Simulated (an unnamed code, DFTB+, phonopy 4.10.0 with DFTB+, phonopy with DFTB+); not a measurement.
# YTe (Fm-3m): a ladder of cost for phonons, part 3 of 3

Aim: how near do cheap force models come to DFT for the phonons of YTe (Fm-3m)?

unnamed code; DFT LDA, scalar-relativistic, plane waves, PAW (first level; the others are named where they enter).

So far, highest frequency (cm⁻¹): step 7 (force constants by phonopy, DFTB+ GFN1-xTB) 191; step 11 (cell volume +7.3 %) 163.

The database entry behind the starting cell differs from later determinations by our own check (0.1 to 0.3 % short, probably kX units), so it need not match the best structure at ambient conditions.

### 12. The two compared: unnamed-code LDA and DFTB+ GFN1-xTB (own cell)

Modes are paired by rank here, not by symmetry.

Worked out from the results:

- root-mean-square difference: 29.31 cm⁻¹
- largest difference: 62.3 cm⁻¹
- root-mean-square difference on the path: 24 cm⁻¹
- largest difference on the path: 69.7 cm⁻¹

The 12 of 21 modes that differ most. Frequencies side by side:

```csv
q (reciprocal lattice),mode,unnamed-code LDA (cm⁻¹),DFTB+ GFN1-xTB (own cell) (cm⁻¹)
0 0 0,4,183.4,154.7
0 0 0,5,183.4,154.7
0 0 0,6,183.4,154.7
0 0 0.3333,4,156.2,131.3
0 0 0.3333,5,157.6,131.3
0 0.3333 0.3333,1,36.2,-26.1
0 0.3333 0.3333,2,36.2,-26.1
0 0.3333 0.3333,5,182.4,157.3
0 0.3333 0.3333,6,182.4,157.3
0 0.3333 -0.3333,1,34.37,-23.32
0 0.3333 -0.3333,4,154,136.7
0 0.3333 -0.3333,6,179.1,158.9
```

Lines: unnamed-code LDA. The phonon branches at the labelled points (cm⁻¹):

```csv
point,branch 1,branch 2,branch 3,branch 4,branch 5,branch 6
Γ,0,0,0,183,183,183
X,-35,10,10,178,181,181
U,20,58,66,164,168,178
K,20,58,66,164,168,178
Γ,0,0,0,183,183,183
L,116,125,125,129,129,140
W,16,16,108,133,179,179
X,-35,10,10,178,181,181
```

The same for DFTB+ GFN1-xTB (own cell):

```csv
point,branch 1,branch 2,branch 3,branch 4,branch 5,branch 6
Γ,0,0,0,155,155,155
X,-32,-32,-3,159,159,163
U,-20,47,60,146,148,160
K,-20,47,60,146,148,160
Γ,0,0,0,155,155,155
L,100,100,109,112,112,132
W,-26,-26,106,116,159,159
X,-32,-32,-3,159,159,163
```

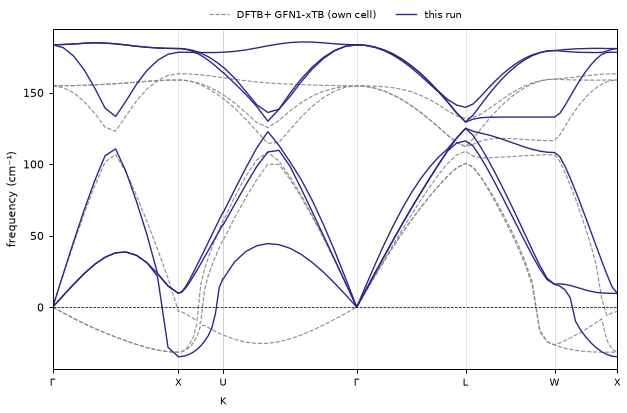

Phonon branches along the path; dashed: DFTB+ GFN1-xTB (own cell).

Differences on the mesh leave out the acoustic modes at Γ and count each listed wavevector once.

The largest difference on the solved modes is 62.3 cm⁻¹, 34 % of the first level's highest frequency, between 36 and 26i cm⁻¹ as paired by rank.

### 13. Forces on displaced supercells, DFTB+ GFN2-xTB

Extended tight binding keeps a minimal basis and fitted matrix elements, to save cost against DFT; its parameters were fitted to molecules.

This step: GFN2-xTB tight binding, periodic (DFTB+ 25.1).

File forces.py:

```python
import os
import numpy as np
from ase.io import read, write
from ase.units import Rydberg
from ase.calculators.dftb import Dftb
from glob import glob

def calculator(label):
    return Dftb(label=label, directory=label, kpts={'size': (4, 4, 4), 'gamma': True}, Hamiltonian_='xTB', Hamiltonian_Method='GFN2-xTB', Hamiltonian_SCCTolerance=1e-8, Hamiltonian_MaxSCCIterations=200, Hamiltonian_Filling='Fermi { Temperature [K] = 1160 }', Hamiltonian_Mixer='Broyden { MixingParameter = 0.1 }')

forces = []
for name in sorted(glob('POSCAR-*')):
    atoms = read(name, format='vasp')
    atoms.calc = calculator(name.replace('POSCAR', 'disp'))
    forces.append(atoms.get_forces())
    print(name, 'energy', round(atoms.get_potential_energy(), 6), 'eV  largest force', round(float(abs(forces[-1]).max()), 5), 'eV/A', flush=True)
np.save('forces.npy', np.array(forces))
```

File POSCAR:

```
Y  Te
 1.0000000000000000
    -3.0137225511999999    0.0000000000000000    3.0137225511999999
     0.0000000000000000    3.0137225511999999    3.0137225511999999
    -3.0137225511999999    3.0137225511999999    0.0000000000000000
 Y   Te 
   1   1
Direct
  0.4999999999999999  0.4999999999999999  0.4999999999999999
 -0.0000000000000000  0.0000000000000000 -0.0000000000000000
```

File displace.py:

```python
import phonopy
from phonopy.interface.calculator import read_crystal_structure, write_supercells_with_displacements
cell, info = read_crystal_structure('POSCAR', interface_mode='vasp')
ph = phonopy.Phonopy(cell, supercell_matrix=[3, 3, 3], primitive_matrix='P')
ph.generate_displacements(distance=0.03)
write_supercells_with_displacements('vasp', ph.supercell, ph.supercells_with_displacements)
ph.save('phonopy_disp.yaml')
print(len(ph.supercells_with_displacements), 'displaced supercells of', len(ph.supercell), 'atoms')
```

Command:

```bash
python displace.py
OMP_NUM_THREADS=2 python forces.py
```

What it wrote:

```text

```

The run was cut off at its time limit.

The time allotted to this level ran out, so this level gives no phonons.

### 14. All levels side by side

Results are set side by side.

No LO-TO term in any row. Ladder, by row:

```csv
level,volume (Å³/atom),highest (cm⁻¹),mean of the real modes (cm⁻¹),"deepest imaginary point, path included (cm⁻¹; 0: none)",zero-point energy (eV/cell),CPU time (s)
unnamed-code LDA,27.37,185.4,117,-34.7,–,418.1
DFTB+ GFN1-xTB,27.37,190.6,125.3,-36,–,–
DFTB+ GFN1-xTB (own cell),29.38,163.2,107.9,-31.5,–,–
```

The highest mode spans 163.2 to 190.6 cm⁻¹ over the rows.

### 15. What came out

| Quantity | Value |
| --- | --- |
| space group after relaxation | Fm-3m |
| volume per atom | 27.4 Å³ |
| highest optical zone-centre mode (no LO-TO term) (first level) | 183.4 cm⁻¹ |
| lowest mode on the q mesh (acoustic ones at the zone centre apart) (first level) | 34.4 cm⁻¹ |
| highest frequency, unnamed-code LDA | 185.4 cm⁻¹ |
| highest frequency, DFTB+ GFN1-xTB | 190.6 cm⁻¹ |
| highest frequency, DFTB+ GFN1-xTB (own cell) | 163.2 cm⁻¹ |

What this shows: In the first level's cell, DFTB+ GFN1-xTB misses unnamed-code LDA by 13 % of its highest frequency (root mean square). Each in its own relaxed cell, DFTB+ GFN1-xTB misses unnamed-code LDA by 16 % of its highest frequency (root mean square). With unnamed-code LDA, YTe is stable on the wavevectors solved, and its spectrum reaches 185 cm⁻¹. Imaginary modes count as negative numbers here; near zero a small change of the force constants moves a frequency far, so these shares overstate differences in soft modes and another measure could rank the levels otherwise. Where modes are paired by rank, a crossing of modes can hide larger changes than these shares show. No phonons were obtained from DFTB+ GFN2-xTB. Fitted and semiempirical models are trusted only near the systems that they were fitted to. These are harmonic frequencies at zero temperature: anharmonic shifts and linewidths and thermal expansion are left out. Spin-orbit coupling is left out, which can matter for the heavy elements here. In a metal the frequencies hang on the k mesh and the smearing, most of all near Kohn anomalies.

[Host names and launcher messages were left out of these logs when they were recorded.]

[Logs are printed without paths, hosts, clocks, repeated set-up lines and the standing remarks that a program may print on its own settings, such as how far it seeks lower states.]

[Hosts, paths, dates, database ids (printed as entryN), source tags and the programs' standing remarks are cut or masked in the printed files.]
